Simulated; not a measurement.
# EuAl2Ga2: relaxing cell and atoms

Aim: for EuAl2Ga2, one run (relaxing cell and atoms).

Computed with an electronic-structure code (DFT PBE+U, scalar-relativistic, plane waves, PAW, unless a step's input says otherwise).

**Experimental background.**

EuGa₂Al₂ (tetragonal, I4/mmm): measured structure and magnetism

Q: What are the cell dimensions?
A: Single-crystal X-ray diffraction at 90 K gives a = 4.3301 ± 0.0007 Å, c = 10.9253 ± 0.0017 Å and a conventional cell volume of 204.85 ± 0.07 Å³ [1]. The flux-grown crystal belongs to the series Eu(Ga₁₋ₓAlₓ)₄, with x = 0.50 from microprobe analysis [1]. Thermal expansion and zero-point motion make this cell slightly larger than a static one.

Q: Where do the Al and Ga atoms sit?
A: The structure is described as an ordered BaAl₄ type, with Al on 4d and Ga on 4e [1].

Q: At what temperature does magnetic order set in?
A: Specific heat gives 19.0 K [1], and a mean-field fit to the neutron peak intensity gives 19.5 ± 0.2 K [2]. Magnetisation gives somewhat lower values, 17.4 K with the field in the ab plane and 18.4 K with the field along c [1].

Q: What is the magnetic order in zero field?
A: Neutron diffraction on flux-grown crystals shows an incommensurate cycloid at 5 K, with moments in the ac plane, and a helix at 17 K, with moments in the bc plane [2]. Both propagate along a*, with q near (0.2, 0, 0) [2], so the period is about five cells.

Q: How large is the europium moment?
A: Magnetisation at 1.8 K saturates at 7 μB per Eu²⁺, as expected for J = 7/2 [1]. This is the field-aligned moment.

Sources

[1] "Charge density wave behavior and order-disorder in the antiferromagnetic metallic series Eu(Ga_1-xAl_x)_4" (2018, arXiv:1804.02076)
[2] "Incommensurate magnetic orders and topological Hall effect in the square-net centrosymmetric EuGa$_2$Al$_2$ system" (2021, arXiv:2110.11935)

Compared below:

From “Charge density wave behavior and order-disorder in the antiferromagnetic metallic series Eu(Ga1-xAlx)4”, 2018, arxiv:1804.02076, for a bulk crystal of EuAl2Ga2 at 90 K: lattice constant a 4.3301 ± 0.0007 Å; lattice constant c 10.9253 ± 0.0017 Å.

The results are compared with them further down.

**1. The system as given**

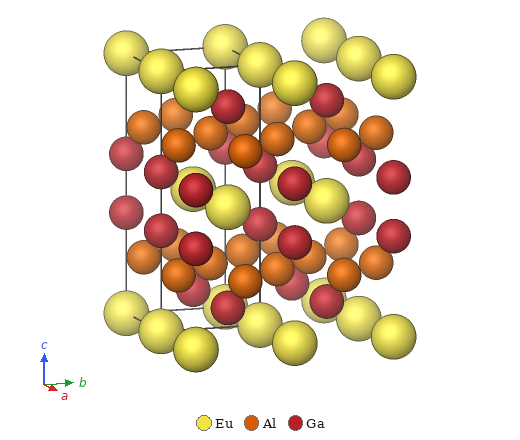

Start, viewed slightly off an axis; europium yellow, aluminium orange, gallium red. 2×2×1 cells are drawn. Atoms on the faces are drawn again on the opposite ones. The cell drawn here is the conventional one.

Coordinates:

```
CELL_PARAMETERS angstrom
-2.16500 2.16500 5.46500
2.16500 -2.16500 5.46500
2.16500 2.16500 -5.46500
ATOMIC_POSITIONS crystal
Eu 0.00000 0.00000 0.00000
Al 0.75000 0.25000 0.50000
Al 0.25000 0.75000 0.50000
Ga 0.38700 0.38700 0.00000
Ga 0.61300 0.61300 0.00000
```

**2. Relaxing cell and atoms: EuAl2Ga2, moments +**

Input file input.yaml:

```yaml
crystal:
  lattice:
    - [-2.165, 2.165, 5.465]
    - [2.165, -2.165, 5.465]
    - [2.165, 2.165, -5.465]
  atoms:
    - { symbol: Eu, position: [0.0, 0.0, 0.0], spin: 7.0 }
    - { symbol: Al, position: [0.75, 0.25, 0.5] }
    - { symbol: Al, position: [0.25, 0.75, 0.5] }
    - { symbol: Ga, position: [0.387, 0.387, 0.0] }
    - { symbol: Ga, position: [0.613, 0.613, 0.0] }
magnetization:
  spin_polarized: true
scf:
  occupations: { method: gaussian, width: 0.05 }
output:
  forces: true
  stress: true
  eigenvalues: true
  populations: true
  write_density: true
  write_potential: true
  elf: true
  volumetric_format: npy
kpoints:
  mp_grid: { grid: [14, 14, 14] }
hamiltonian:
  xc: pbe
  hubbard: [{ species: Eu, l: f, u_eff: 6 }]
relax:
  f_tol: 0.005
  max_steps: 60
  cell: { stress_tol: 0.03 }
```

Run with:

```bash
$ dft run input.yaml --threads 4 --pin off --max-ram 8192MiB --backend cpu --events-out ev --progress --plain --runs-dir out
```

Standard output:

```text
Warning: RAYON_NUM_THREADS=4 ignored (pool sized by the plan → 4); use --threads N
Eu: projections on atomic orbitals take those of the free atom [Kr 4d10] 4f7 5s2 5p6 5d0 6s2, of charge +0.00 (hamiltonian.pseudopotentials.projection_atoms); the dataset's partial waves leave at most 1.0e-3 of an orbital's norm unspanned inside its sphere
Al: projections on atomic orbitals take those of the free atom [Ne] 3s2 3p1, of charge +0.00 (hamiltonian.pseudopotentials.projection_atoms); the dataset's partial waves leave at most 3.3e-8 of an orbital's norm unspanned inside its sphere
Ga: projections on atomic orbitals take those of the free atom [Ar] 3d10 4s2 4p1, of charge +0.00 (hamiltonian.pseudopotentials.projection_atoms); the dataset's partial waves leave at most 1.1e-6 of an orbital's norm unspanned inside its sphere
Engine: dft, aarch64-unknown-linux-gnu
Pseudopotentials: kind: paw
Pseudopotential: Eu, paw, valence charge 17, recommended cutoff 420 eV (normal), Eu.paw
Pseudopotential: Al, paw, valence charge 3, recommended cutoff 420 eV (normal), Al.paw
Pseudopotential: Ga, paw, valence charge 13, recommended cutoff 420 eV (normal), Ga.paw
Functional definition: PBE
  parameter kappa = 0.804
  parameter beta = 0.06672455060314922
  exchange = pbe_x(kappa = kappa, mu = beta*pi^2/3)
  correlation = pbe_c(beta = beta)
Crystal: 5 atoms, lattice volume = 102.463 Å³
Basis set: ecut = 420 eV, 2003 PW (Γ), exchange–correlation on 90×90×90 points (8 copies of the dense FFT grid, shifted against one another)
Bands: 34, of which v1, the nominal top of the filled ones, is band 25 counted from 1 (24 counted from 0)
Symmetry: 16 space group operations
Space group: I4/mmm (ITA 139), of the structure as read, at distance tolerance 4.7e-5 Å
Magnetic group: BNS 139.531 (UNI 1191), of the structure as read, at distance tolerance 4.7e-5 Å
k-points: 244 of 2744
Non-local potential: Eu, projectors of the file, l = 0: 3, l = 1: 2, l = 2: 2, l = 3: 3
Non-local potential: Al, projectors of the file, l = 0: 2, l = 1: 2, l = 2: 1
Non-local potential: Ga, projectors of the file, l = 0: 2, l = 1: 2, l = 2: 3, l = 3: 1
PAW form: soft (Blöchl's): semilocal exchange-correlation on the pseudo side does not see the compensation charge
PAW one-centre angular grid: Eu, 590 points (default); XC on 64 Gauss nodes
PAW one-centre angular grid: Al, 110 points (default); XC on 64 Gauss nodes
PAW one-centre angular grid: Ga, 590 points (default); XC on 64 Gauss nodes
Initial density: superposition of atomic densities (chi_scale 0.1, normalization cell)
Starting moments: Σ|m| = 7 μB on 1 of 5 sites
Initial wavefunctions: pseudopotential atomic-orbital guess
Functional: x = pbe(κ = 0.804, μ = 0.2195149727645171), c = pbe(β = 0.06672455060314922)
SCF iter   1: F=—  HF=-17407.448843 eV  |F-HF|=—  |Δ(HF+E_count)|=         —  Δρ=2.00e-1 (↑2.00e-1 ↓1.54e-1)  dr2=2.86e0  dr2_m=2.92e1  M=7.392 μB ∫|m|=7.591 μB  β_m=1.00  ethr=3.10e-3  ⟨swp⟩=6.7  Hψ=75874  notcnv=0  defer=2
preconditioner: auto → Kerker (q_TF=auto, 2.413 Å⁻¹)  [metal: Δε(μ)=0.009 eV  Ē_g=13.448 eV  σ=0.050 eV  W_gap=0.10  n_scr=32 (ndim 8)  ℏωp=25.1 eV  f_vac=0.000  D(μ)=1.87/eV (n_scr^D=10)]
spin=Collinear: Kerker preconditioning applied to the charge; magnetization (m = ρ↑ − ρ↓) channel mixes plain (no charge-response kernel on spin).
SCF iter   2: F=—  HF=-17400.814447 eV  |F-HF|=—  |Δ(HF+E_count)|=    6.63e0  Δρ=3.48e-2 (↑3.48e-2 ↓1.75e-2)  dr2=7.92e-1  dr2_m=5.08e-1  M=7.133 μB ∫|m|=7.392 μB  β_m=1.00  ethr=3.10e-3  ⟨swp⟩=3.0  Hψ=42670  notcnv=0  defer=1564
SCF iter   3: F=—  HF=-17403.331383 eV  |F-HF|=—  |Δ(HF+E_count)|=    2.52e0  Δρ=8.44e-3 (↑8.44e-3 ↓6.28e-3)  dr2=1.76e-1  dr2_m=6.18e-3  M=7.073 μB ∫|m|=7.300 μB  β_m=1.00  ethr=1.62e-3  ⟨swp⟩=3.2  Hψ=29948  notcnv=0  defer=1568
SCF iter   4: F=—  HF=-17406.066509 eV  |F-HF|=—  |Δ(HF+E_count)|=    2.74e0  Δρ=6.08e-3 (↑6.08e-3 ↓2.43e-3)  dr2=1.99e-2  dr2_m=1.28e-2  M=7.058 μB ∫|m|=7.265 μB  β_m=0.30  ethr=3.59e-4  ⟨swp⟩=3.6  Hψ=33480  notcnv=0  defer=1545
[... 85 lines left out ...]
     3     Ga     13.3593    -0.0238
     4     Ga     13.3593    -0.0238
  spilling = 0.001795 (of n_electrons = 49.000000)
--- Search for a lower minimum behind the relaxation: the rows below count on from the relaxation's ---
[... 2 lines left out ...]
spin=Collinear: Kerker preconditioning applied to the charge; magnetization (m = ρ↑ − ρ↓) channel mixes plain (no charge-response kernel on spin).
[... 12 lines left out ...]
spin-set hold released at iteration 12 (settled: charge residual and site-moment steps within their bounds): the magnetisation degrees of freedom join the quasi-Newton model from the next iteration; the mixer history was flushed
[... 5 lines left out ...]
SCF 1 converged in 17 iterations: F = -17409.313612 eV  dr2 = 1.86e-9
WARN: a single-point calculation of the run's input, under the relaxation's own `scf.mixing.negative_modes` where the relaxation goes by `scf.lower_state_search: light` itself or types `scf.max_iter`, was made at the relaxed geometry, from the atoms, in 17 SCF iterations in all. It converged +0.0 meV from the relaxation's final energy, with moments (6.94, -0.01, -0.01, -0.01, -0.01 Bohr magnetons, atom by atom), which does not count as lower, and the relaxation's result stands. No further magnetic order was relaxed to its end, and one can end lower (see `relax.adjacent_minimum`). It leaves out the search by which a plain single point of the input finds the orbital order of its open f shells, as this run's own SCFs do.
SCF converged after 7 iterations
Magnetization: 7.0678 μB (28.0339 up, 20.9661 down)
Absolute magnetization: 7.2555 μB (∫|ρ↑−ρ↓|, with the PAW one-centre terms)
Spin contamination: 0.0322 ħ² per cell (⟨S²⟩ above its minimum at these occupations)
Per-site moments (μB) at R_I (Å): [(6.938208273862822, 1.37078000007656), (-0.014135554123654063, 1.0873720779584337), (-0.014135554123654184, 1.0873720779584337), (-0.012355880123743428, 1.0448470922255562), (-0.012355880123742898, 1.0448470922255562)]
Free energy (F): -17409.313612 eV
Harris-Foulkes:  -17409.313612 eV  (|F-HF|=2.33e-10)
Internal energy: -17409.312032 eV  (E = F + TS)
E sigma→0 (E₀):  -17409.312822 eV
Entropy (-TS):   -0.001580 eV (-0.316 meV/atom)
Fermi energy:    9.804353 eV
--- Per-component energies (eV) ---
  E_band       = -80.242666
  E_kinetic    = 627.884077
  E_local      = -6310.953854  (includes V_loc(G=0)·N_el)
  E_nonlocal   = 1343.196106
  E_hartree    = 2852.136449
  E_xc         = -395.616676
  E_vxc        = -377.775906  (∫ρ·V_xc dr)
  E_hubbard    = 0.159525  (on-site DFT+U / exact-exchange correction)
  E_vhub       = -20.580952  (the Hubbard potential's part of the band-sum identity)
  E_paw        = -11297.539447  (= ΣΔE_a)
  E_vpaw       = -1046.284832  (= ΣTr[D̂ρ^β])
  E_aug_tail   = -0.000229  (compensation charges beyond the density's cutoff)
  E_ewald      = -4228.577982
  E_smearing   = -0.001580  (= −TS)
  E_closure    = 0.000000  (closes the sum)
  Σ components = -17409.313612   (vs F -17409.313612, Δ=0.00e0)
--- Forces (eV/Å), atoms counted from 1 ---
  atom   1  Eu     0.00000000     0.00000000     0.00000000
  atom   2  Al     0.00000000     0.00000000     0.00000000
  atom   3  Al    -0.00000000    -0.00000000    -0.00000000
  atom   4  Ga     0.00000000     0.00000000     0.00028296
  atom   5  Ga    -0.00000000     0.00000000    -0.00028296
  max |Σ_I F_I| component: 1.21e-17 eV/Å
--- Stress (GPa, compression-positive) ---
        0.001404       0.000000      -0.000000
        0.000000       0.001404       0.000000
       -0.000000       0.000000       0.006863
  P = ⅓ Tr σ = 0.0032 GPa (0.032 kbar)
--- Band table (eV; the first three rows and the last of 488) ---
[... 4 lines left out ...]
--- Relaxed structure (4 steps of the walk, 4 accepted, 1 SCFs on fresh bases) ---
  F+E_penalty+E_count = -17409.31361192 eV   max|allowed force component| = 2.830e-4 eV/Å   (the final SCF, on the basis selected at the relaxed cell)
  cell:  # Å, volume = 104.1901 Å³
    - [-2.1724454892390836, 2.1724454892390836, 5.51910314608063]
    - [2.1724454892390836, -2.1724454892390836, 5.51910314608063]
    - [2.1724454892390836, 2.1724454892390836, -5.51910314608063]
  atoms:
    - { symbol: Eu, position: [-6.348484816017593e-20, -6.34848481601759e-20, 2.776447072685842e-35] }
    - { symbol: Al, position: [0.75, 0.25, 0.49999999999999994] }
    - { symbol: Al, position: [0.25, 0.75, 0.49999999999999994] }
    - { symbol: Ga, position: [0.3852638471878214, 0.3852638471878214, -8.517949799095144e-36] }
    - { symbol: Ga, position: [0.6147361528121785, 0.6147361528121785, -7.775489199322362e-36] }
--- Löwdin populations: 5 sites ---
  site symbol       q [e]    m [muB]
     0     Eu     16.7510     7.1471
     1     Al      2.7212    -0.0169
     2     Al      2.7212    -0.0169
     3     Ga     13.3593    -0.0238
     4     Ga     13.3593    -0.0238
  spilling = 0.001795 (of n_electrons = 49.000000)
```

Wall time 4.5 min (4 threads of Arm Neoverse V1, shared host); peak memory 2.1 GiB.

The steps of the relaxation:

| step | energy from step 1 (eV/cell) | largest force component (eV/Å) | pressure (GPa) | volume (Å³) |
| --- | --- | --- | --- | --- |
| 1 | 0.0000 | 0.2706 | 0.94 | 102.46 |
| 2 | -0.0096 | 0.0898 | 0.15 | 103.91 |
| 3 | -0.0106 | 0.0097 | 0.01 | 104.16 |
| 4 | -0.0106 | 0.0003 | 0.00 | 104.19 |
| 5 | -0.0113 | 0.0003 | 0.00 | 104.19 |
| 5 | -0.0113 | 0.0003 | 0.00 | 104.19 |

Step 1 is the start. Step 5 repeats the geometry before it on a plane-wave basis chosen anew for that cell, so its energy need not be comparable with the rows above.

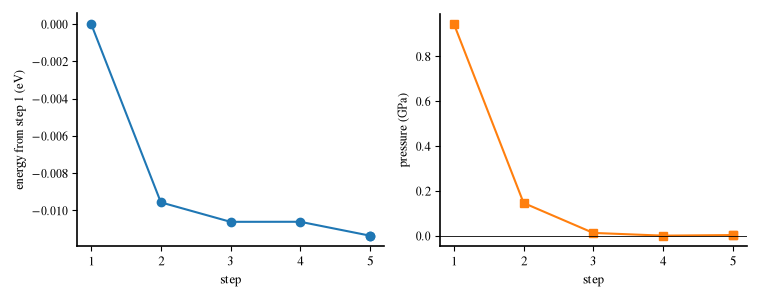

Energy and pressure along the relaxation.

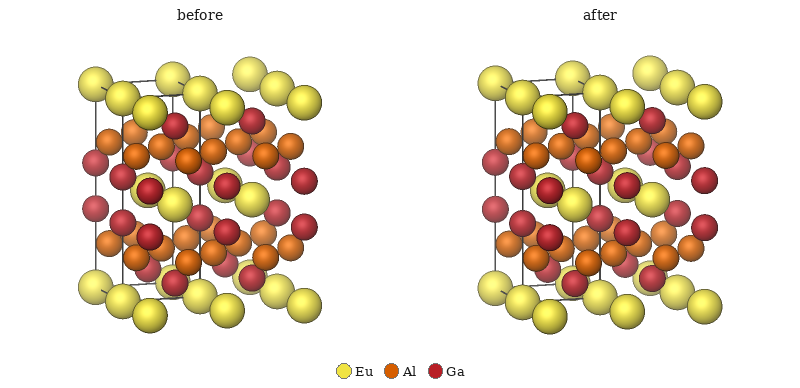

Before and after, at one scale.

Lengths and angles in the start's conventional setting:

|  | before | after | change |
| --- | --- | --- | --- |
| a (Å) | 4.330 | 4.345 | +0.3 % |
| b (Å) | 4.330 | 4.345 | +0.3 % |
| c (Å) | 10.930 | 11.038 | +1.0 % |
| volume (Å³/atom) | 20.49 | 20.84 | +1.7 % |
| shortest distance (Å) | 2.470 | 2.533 | +2.5 % |
| space group (0.01 Å) | I4/mmm | I4/mmm | same |

Forces and stress were held to the start's 16 operations: a distortion of lower symmetry was not tested.

By site:

```
atom  moment in the atom's sphere (μB)  Löwdin electrons
 Eu1                              6.94             16.75
 Al2                             -0.01              2.72
 Al3                             -0.01              2.72
 Ga4                             -0.01             13.36
 Ga5                             -0.01             13.36
```

Axes a, b and c in the maps are those of this run's conventional cell (a, b, c = 4.345, 4.345, 11.038 Å).

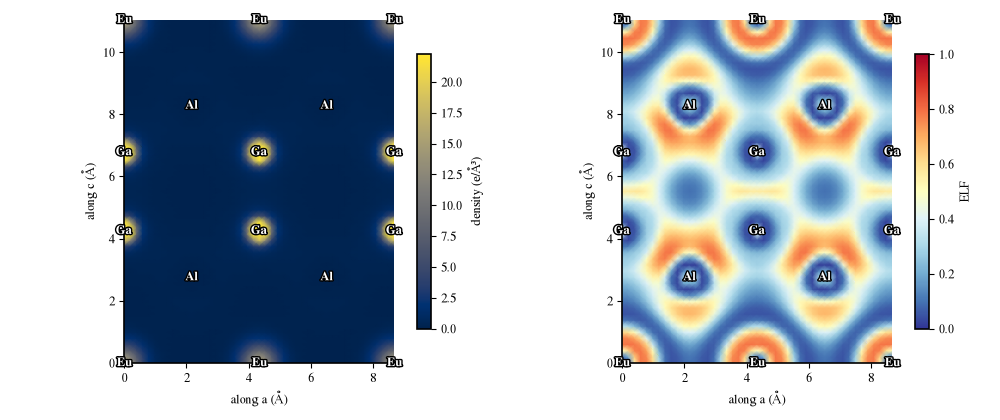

Density (left) and ELF (right) in a lattice plane of the grid's cell (edges 4.34 and 11.04 Å, at 0.000 of the third edge), which holds Eu and Al and Ga. Only atoms in the plane are labelled; the density scale stops at 22.25 e/Å³. Both are smooth fields of the valence electrons: close to the nuclei they are not physical.

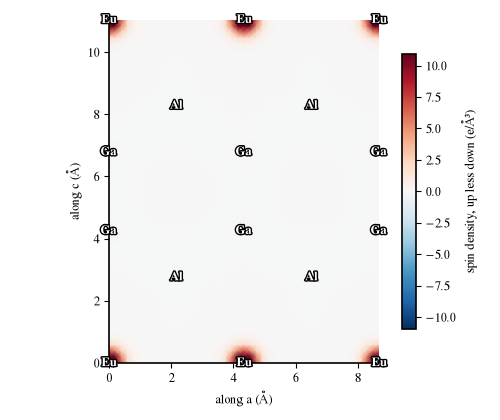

Spin density in a lattice plane of the grid's cell (edges 4.34 and 11.04 Å, at 0.000 of the third edge), which holds Eu and Al and Ga.

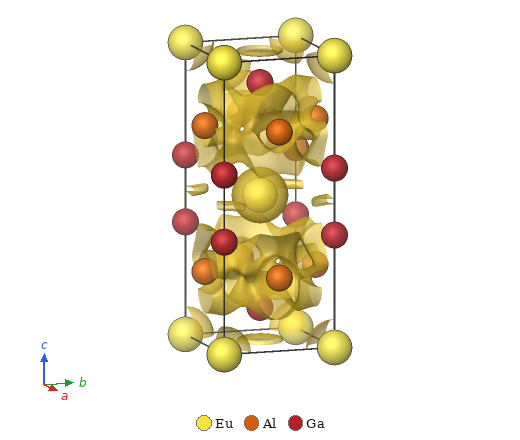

Surface of ELF = 0.52, drawn in one cell.

The highest ELF values outside the cores: 0.79 on the Al–Ga line, 1.0 Å from Al; 0.58 between the atoms, 1.4 Å from Ga; 0.58 on the Ga–Ga line, 1.3 Å from Ga.

**3. Results**

```
step  volume (Å³/atom)  pressure (GPa)  energy (eV)  gap on the mesh (eV)  moment (μB/cell)  largest site moment (μB)     time
   2             20.84             0.0   -17409.313                  0.00              7.07                      6.94  4.5 min
```

| quantity | value |
| --- | --- |
| relaxed cell, step 2 (conventional) | a = 4.345 Å, b = 4.345 Å, c = 11.038 Å, α = 90.00°, β = 90.00°, γ = 90.00° |

What this shows: A measured lattice constant a of EuAl2Ga2 is 4.3301 Å (90 K; “Charge density wave behavior and order-disorder in the antiferromagnetic metallic series Eu(Ga1-xAlx)4”, 2018, arxiv:1804.02076); the calculated 4.345 Å misses it by +0.3 %. Against the measured lattice constant c of EuAl2Ga2, 10.9253 Å (90 K; “Charge density wave behavior and order-disorder in the antiferromagnetic metallic series Eu(Ga1-xAlx)4”, 2018, arxiv:1804.02076), the calculated 11.038 Å is off by +1.0 %. That is the cell relaxed with PBE+U, without thermal expansion or zero-point motion. The magnetic state reached may not be the lowest one. Spin-orbit coupling is left out for Eu.
